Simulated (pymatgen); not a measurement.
# Simulated X-ray powder pattern of MgBi₂O₆

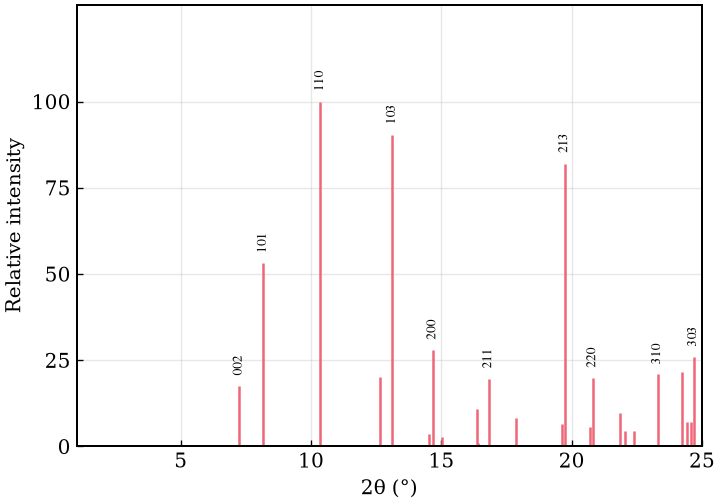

MgBi₂O₆ in the tetragonal space group P4₂/mnm; a = 4.855 Å and c = 9.815 Å (computed by DFT). This is a computed pattern, not a measured one: kinematic X-ray intensities for X-rays of 0.6199 Å from 1° to 25°, with the atoms at rest and neutral spherical atoms. Lines under 0.5 % of the strongest are left out.

The highest line, (110), stands at 2θ = 10.36° (d = 3.433 Å). The next strongest, (103) at 13.12°, reaches 90 % of it. Towards low angles the pattern ends with (002) at 7.24°, from planes 4.907 Å apart. The lines (002), (004) and (006) are orders of reflection by the same planes, stacked along the long c axis.

Run time: 1.3 s on 1 thread of Arm Neoverse V2, shared host (pymatgen, X-ray powder pattern, MgBi2O6).
